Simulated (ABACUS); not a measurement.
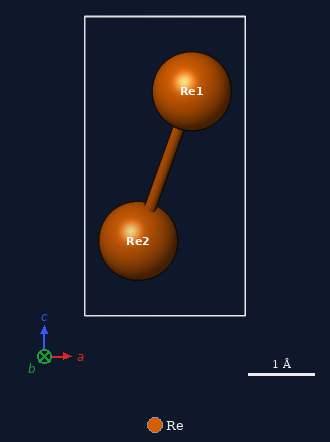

The input geometry (ball-and-stick view of the cell of the calculation, along the b axis; atoms are numbered from 1 in the order of the input). Near neighbours in the crystal (not all of them lie inside the picture): Re has 12 Re at 2.79 to 2.81 Å.

## Single-point calculation at one volume of an equation of state of Re (part 1 of 2)

System: Re (P6₃/mmc, 2 atoms in the cell).
Method: Kohn-Sham DFT of a periodic cell, PBE, spin-orbit coupling, PseudoDojo NC FR 0.4 PBE stringent, no spin polarisation (ABACUS 3.10.1).

The structure derives from an entry of the Crystallography Open Database. It belongs to a series of runs on one base structure; here: volume scaled by 1.06.

### Input
```python
"""ABACUS run from a structure file: ASE reads it, the script writes STRU, KPT and INPUT."""
import re
import subprocess
from ase.io import read
from ase.units import Bohr

atoms = read("Re.cif")
atoms = atoms[(-atoms.numbers).argsort(kind="stable")]  # ABACUS lists atoms element by element
pseudo = {'Re': 'Re.upf'}
orbital = {'Re': 'Re_confined-atom_7au_3s2p2d1f.orb'}
magmoms = None
kmesh = [7, 7, 4]
params = {
    'suffix': 'Re',
    'calculation': 'scf',
    'basis_type': 'lcao',
    'pseudo_dir': './',
    'orbital_dir': './',
    'symmetry': 0,
    'dft_functional': 'pbe',
    'ecutwfc': 100,
    'pseudo_rcut': 10,
    'nspin': 4,
    'nbands': 38,
    'ks_solver': 'genelpa',
    'smearing_method': 'fd',
    'smearing_sigma': 0.00367493,
    'scf_thr': 1e-07,
    'scf_nmax': 100,
    'mixing_type': 'broyden',
    'mixing_beta': 0.4,
    'cal_force': 1,
    'cal_stress': 1,
    'noncolin': 0,
    'lspinorb': 1,
    'out_mul': 1,
}

symbols = atoms.get_chemical_symbols()
elements = list(dict.fromkeys(symbols))
lines = ["ATOMIC_SPECIES"] + [f"{e} {atoms.get_masses()[symbols.index(e)]:.4f} {pseudo[e]}" for e in elements]
if orbital:
    lines += ["", "NUMERICAL_ORBITAL"] + [orbital[e] for e in elements]
lines += ["", "LATTICE_CONSTANT", f"{1 / Bohr:.10f}", "", "LATTICE_VECTORS"]
lines += [" ".join(f"{x:.10f}" for x in v) for v in atoms.cell]
lines += ["", "ATOMIC_POSITIONS", "Direct"]
for e in elements:
    lines += ["", e, "0.0", str(symbols.count(e))]
    for i, p in enumerate(atoms.get_scaled_positions(wrap=False)):
        if symbols[i] == e:
            mag = "" if magmoms is None else " mag " + " ".join(str(x) for x in (magmoms[i] if isinstance(magmoms[i], list) else [magmoms[i]]))
            lines.append(" ".join(f"{x:.10f}" for x in p) + " 1 1 1" + mag)
open("STRU", "w").write("\n".join(lines) + "\n")
open("KPT", "w").write("K_POINTS\n0\nGamma\n%d %d %d 0 0 0\n" % tuple(kmesh))
open("INPUT", "w").write("INPUT_PARAMETERS\n" + "".join(f"{k:<20s}{v}\n" for k, v in params.items()))

done = subprocess.run(['mpirun', '-np', '4', 'abacus'])
if done.returncode:
    raise SystemExit(done.returncode)
log = open("OUT.Re/running_scf.log").read()
print("final energy (eV):", re.findall(r"FINAL_ETOT_IS (\S+)", log))
```

### File Re.cif
```
data_Re
_cell_length_a 2.81494708
_cell_length_b 2.81494708
_cell_length_c 4.54563788
_cell_angle_alpha 90.00000000
_cell_angle_beta 90.00000000
_cell_angle_gamma 120.00000000
_space_group_name_H-M_alt 'P1'
_space_group_name_Hall 'P 1'
_space_group_IT_number 1
loop_
_space_group_symop_operation_xyz
'x,y,z'
loop_
_atom_site_label
_atom_site_type_symbol
_atom_site_symmetry_multiplicity
_atom_site_Wyckoff_symbol
_atom_site_fract_x
_atom_site_fract_y
_atom_site_fract_z
_atom_site_occupancy
Re1 Re 1 a 0.6666666667 0.3333333333 0.7500000000 1
Re2 Re 1 a 0.3333333333 0.6666666667 0.2500000000 1
```

### File INPUT
```
INPUT_PARAMETERS
suffix              Re
calculation         scf
basis_type          lcao
pseudo_dir          ./
orbital_dir         ./
symmetry            0
dft_functional      pbe
ecutwfc             100
pseudo_rcut         10
nspin               4
nbands              38
ks_solver           genelpa
smearing_method     fd
smearing_sigma      0.00367493
scf_thr             1e-07
scf_nmax            100
mixing_type         broyden
mixing_beta         0.4
cal_force           1
cal_stress          1
noncolin            0
lspinorb            1
out_mul             1
```

### File STRU
```
ATOMIC_SPECIES
Re 186.2070 Re.upf

NUMERICAL_ORBITAL
Re_confined-atom_7au_3s2p2d1f.orb

LATTICE_CONSTANT
1.8897261258

LATTICE_VECTORS
2.8149470800 0.0000000000 0.0000000000
-1.4074735400 2.4378156816 0.0000000000
0.0000000000 0.0000000000 4.5456378800

ATOMIC_POSITIONS
Direct

Re
0.0
2
0.6666666667 0.3333333333 0.7500000000 1 1 1
0.3333333333 0.6666666667 0.2500000000 1 1 1
```

### File KPT
```
K_POINTS
0
Gamma
7 7 4 0 0 0
```

Run as:
```bash
OMP_NUM_THREADS=1 python run_abacus.py > log
```

### The program's output
```
ABACUS v3.10.1

               Atomic-orbital Based Ab-initio Computation at UStc

 ------------------------------------------------------------------------------------

 READING GENERAL INFORMATION
                           global_out_dir = OUT.Re/
                           global_in_card = INPUT
                               pseudo_dir = ./
                              orbital_dir = ./
                                    DSIZE = 4
                                    GSIZE = 1

 READING UNITCELL INFORMATION
                                    ntype = 1
                  lattice constant (Bohr) = 1.88973
              lattice constant (Angstrom) = 1

 READING ATOM TYPE 1
                               atom label = Re
                      L=0, number of zeta = 3
                      L=1, number of zeta = 2
                      L=2, number of zeta = 2
                      L=3, number of zeta = 1
             number of atom for this type = 2
               magnetization of element 1 = [ 0, 0, 0 ]

                        TOTAL ATOM NUMBER = 2
DIRECT COORDINATES
    atom                   x                   y                   z     mag                  vx                  vy                  vz
taud_Re1            0.6666666667        0.3333333333        0.7500000000  0.0000        0.0000000000        0.0000000000        0.0000000000
taud_Re2            0.3333333333        0.6666666667        0.2500000000  0.0000        0.0000000000        0.0000000000        0.0000000000

                          Volume (Bohr^3) = 210.505
                             Volume (A^3) = 31.1936

 Lattice vectors: (Cartesian coordinate: in unit of a_0)
             +2.81495                  +0                  +0
             -1.40747            +2.43782                  +0
                   +0                  +0            +4.54564
 Reciprocal vectors: (Cartesian coordinate: in unit of 2 pi/a_0)
            +0.355246           +0.205102                  -0
                   -0           +0.410203                  -0
                   +0                  -0           +0.219991
 The esolver type has been set to : ksdft_lcao

                PAO radial cut off (Bohr) = 10

 Read in pseudopotential file is Re.upf
                     pseudopotential type = NC
          exchange-correlation functional = PBE
                 nonlocal core correction = 1
                        valence electrons = 15
                                     lmax = 3
                           number of zeta = 6
                     number of projectors = 14
                           L of projector = 0
                           L of projector = 0
                           L of projector = 1
                           L of projector = 1
                           L of projector = 1
                           L of projector = 1
                           L of projector = 2
                           L of projector = 2
                           L of projector = 2
                           L of projector = 2
                           L of projector = 3
                           L of projector = 3
                           L of projector = 3
                           L of projector = 3
     initial pseudo atomic orbital number = 40

 SETUP THE ELECTRONS NUMBER
            electron number of element Re = 15
      total electron number of element Re = 30
            AUTOSET number of electrons:  = 30
                           occupied bands = 30
                                   NLOCAL = 104
                                   NBANDS = 38
                                   NBANDS = 38
                                   NLOCAL = 104

%%%%%%%%%%%%%%%%%%%%%%%%%%%%%%%%%%%%%%%%%%%%%%%%%%%%%%%%%%%%%%%%%%%%%%%%%%%%%%%%%%%%%%%%%%%%%%%%%%%%%%%%%%
 Warning: the number of valence electrons in pseudopotential > 7 for Re: [Xe] 4f14 5d5 6s2
 Pseudopotentials with additional electrons can yield (more) accurate outcomes, but may be less efficient.
 If you're confident that your chosen pseudopotential is appropriate, you can safely ignore this warning.
%%%%%%%%%%%%%%%%%%%%%%%%%%%%%%%%%%%%%%%%%%%%%%%%%%%%%%%%%%%%%%%%%%%%%%%%%%%%%%%%%%%%%%%%%%%%%%%%%%%%%%%%%%

 SETUP THE PLANE WAVE BASIS
 energy cutoff for charge/potential (unit:Ry) = 400
            fft grid for charge/potential = [ 36, 36, 60 ]
                        fft grid division = [ 4, 4, 3 ]
        big fft grid for charge/potential = [ 9, 9, 20 ]
                                     nbxx = 405
                                     nrxx = 19440

 SETUP PLANE WAVES FOR CHARGE/POTENTIAL
                    number of plane waves = 28327
                         number of sticks = 769

 PARALLEL PW FOR CHARGE/POTENTIAL
     PROC   COLUMNS(POT)             PW
        1            192           7082
        2            192           7080
        3            192           7080
        4            193           7085
 --------------- sum -------------------
        4            769          28327
                            number of |g| = 1323
                                  max |g| = 36.1486
                                  min |g| = 0

----------- Double Check Mixing Parameters Begin ------------
mixing_type: broyden
mixing_beta: 0.4
mixing_gg0: 1
mixing_gg0_min: 0.1
mixing_beta_mag: 1.6
mixing_gg0_mag: 0
mixing_ndim: 8
----------- Double Check Mixing Parameters End ------------

 SETUP K-POINTS
                                    nspin = 4
                   Input type of k points = Monkhorst-Pack(Gamma)
                                   nkstot = 196
K-POINTS DIRECT COORDINATES
 KPOINTS    DIRECT_X    DIRECT_Y    DIRECT_Z  WEIGHT
       1  0.00000000  0.00000000  0.00000000  0.0051
       2  0.14285714  0.00000000  0.00000000  0.0051
       3  0.28571429  0.00000000  0.00000000  0.0051
       4  0.42857143  0.00000000  0.00000000  0.0051
       5  0.57142857  0.00000000  0.00000000  0.0051
       6  0.71428571  0.00000000  0.00000000  0.0051
       7  0.85714286  0.00000000  0.00000000  0.0051
       8  0.00000000  0.14285714  0.00000000  0.0051
       9  0.14285714  0.14285714  0.00000000  0.0051
      10  0.28571429  0.14285714  0.00000000  0.0051
      11  0.42857143  0.14285714  0.00000000  0.0051
      12  0.57142857  0.14285714  0.00000000  0.0051
      13  0.71428571  0.14285714  0.00000000  0.0051
      14  0.85714286  0.14285714  0.00000000  0.0051
      15  0.00000000  0.28571429  0.00000000  0.0051
      16  0.14285714  0.28571429  0.00000000  0.0051
      17  0.28571429  0.28571429  0.00000000  0.0051
      18  0.42857143  0.28571429  0.00000000  0.0051
      19  0.57142857  0.28571429  0.00000000  0.0051
      20  0.71428571  0.28571429  0.00000000  0.0051
      21  0.85714286  0.28571429  0.00000000  0.0051
      22  0.00000000  0.42857143  0.00000000  0.0051
      23  0.14285714  0.42857143  0.00000000  0.0051
      24  0.28571429  0.42857143  0.00000000  0.0051
      25  0.42857143  0.42857143  0.00000000  0.0051
      26  0.57142857  0.42857143  0.00000000  0.0051
      27  0.71428571  0.42857143  0.00000000  0.0051
      28  0.85714286  0.42857143  0.00000000  0.0051
      29  0.00000000  0.57142857  0.00000000  0.0051
      30  0.14285714  0.57142857  0.00000000  0.0051
[... 166 further k points ...]

           k-point number in this process = 196
       minimum distributed K point number = 196

[... K-POINTS CARTESIAN COORDINATES: 196 rows ...]

[... K-POINTS DIRECT COORDINATES: 196 rows ...]

 SETUP PLANE WAVES FOR WAVE FUNCTIONS
     energy cutoff for wavefunc (unit:Ry) = 100
              fft grid for wave functions = [ 36, 36, 60 ]
                    number of plane waves = 6339
                         number of sticks = 283

 PARALLEL PW FOR WAVE FUNCTIONS
     PROC   COLUMNS(POT)             PW
        1             71           1587
        2             71           1585
        3             70           1582
        4             71           1585
 --------------- sum -------------------
        4            283           6339

 SET NONLOCAL PSEUDOPOTENTIAL PROJECTORS
 max number of nonlocal projetors among all species is 14

 -------------------------------------------
 SELF-CONSISTENT
 -------------------------------------------

 SETUP SEARCHING RADIUS FOR PROGRAM TO SEARCH ADJACENT ATOMS
                  longest orb rcut (Bohr) = 7
   longest nonlocal projector rcut (Bohr) = 2.06
                     search radius (Bohr) = 18.1
              searching radius is (Bohr)) = 18.1
         searching radius unit is (Bohr)) = 1.89
                         PeriodicBoundary = 1
                        Radius(unit:lat0) = 9.59
                                   glayer = [ 5, 5, 4 ]
                             glayer_minus = [ 4, 4, 3 ]

Find the coordinate range of the input atom(unit:lat0).
                                  min_tau = [ -16.9, -8.94, -12.5 ]
                                  max_tau = [ 18.3, 11.4, 17 ]
                                BoxNumber = [ 9, 9, 7 ]

 SETUP EXTENDED REAL SPACE GRID FOR GRID INTEGRATION
                          real space grid = [ 36, 36, 60 ]
                 big cell numbers in grid = [ 9, 9, 20 ]
             meshcell numbers in big cell = [ 4, 4, 3 ]
                        extended fft grid = [ 14, 14, 17 ]
                dimension of extened grid = [ 38, 38, 55 ]
                            UnitCellTotal = 75
              Atom number in sub-FFT-grid = 2
    Local orbitals number in sub-FFT-grid = 104
                                ParaV.nnr = 152776
                                 init_chg = atomic

 LCAO ALGORITHM --------------- ION=   1  ELEC=   1--------------------------------
total magnetism (Bohr mag/cell)	1.70594e-15	-5.27135e-16	-1.05382e-14
       absolute magnetism (Bohr mag/cell) = 1.73603e-14

 Density error is 0.0486917625102
----------------------------------------------------------
     Energy           Rydberg                 eV
----------------------------------------------------------
 E_KohnSham     -347.5441782005      -4728.5811302542
 E_Harris       -350.1669607821      -4764.2659179790
 E_Fermi        1.6998052581         23.1270370011
----------------------------------------------------------

 LCAO ALGORITHM --------------- ION=   1  ELEC=   2--------------------------------
total magnetism (Bohr mag/cell)	-2.91799e-15	4.06484e-16	2.06681e-16
       absolute magnetism (Bohr mag/cell) = 1.77461e-14

 Density error is 0.0208598398035
----------------------------------------------------------
     Energy           Rydberg                 eV
----------------------------------------------------------
 E_KohnSham     -347.5434919066      -4728.5717927472
 E_Harris       -348.5267844080      -4741.9501735666
 E_Fermi        1.6794126443         22.8495812561
----------------------------------------------------------

 LCAO ALGORITHM --------------- ION=   1  ELEC=   3--------------------------------
total magnetism (Bohr mag/cell)	-1.01566e-14	4.73188e-15	2.99308e-14
       absolute magnetism (Bohr mag/cell) = 3.60107e-14

 Density error is 0.00498551314415
----------------------------------------------------------
     Energy           Rydberg                 eV
----------------------------------------------------------
 E_KohnSham     -347.5455008731      -4728.5991261379
 E_Harris       -347.5368921582      -4728.4819985636
 E_Fermi        1.6662223449         22.6701180254
----------------------------------------------------------

 LCAO ALGORITHM --------------- ION=   1  ELEC=   4--------------------------------
total magnetism (Bohr mag/cell)	-1.54551e-15	3.67244e-15	-6.0259e-15
       absolute magnetism (Bohr mag/cell) = 2.18775e-14

 Density error is 0.000169320195645
----------------------------------------------------------
     Energy           Rydberg                 eV
----------------------------------------------------------
 E_KohnSham     -347.5455054138      -4728.5991879175
 E_Harris       -347.5397082076      -4728.5203128803
 E_Fermi        1.6663224688         22.6714802809
----------------------------------------------------------

 LCAO ALGORITHM --------------- ION=   1  ELEC=   5--------------------------------
total magnetism (Bohr mag/cell)	7.0972e-15	-1.02109e-15	-1.13109e-14
       absolute magnetism (Bohr mag/cell) = 2.12426e-14

 Density error is 8.43539251662e-05
----------------------------------------------------------
     Energy           Rydberg                 eV
----------------------------------------------------------
 E_KohnSham     -347.5455054589      -4728.5991885316
 E_Harris       -347.5462585554      -4728.6094349341
 E_Fermi        1.6664087148         22.6726537188
----------------------------------------------------------
```
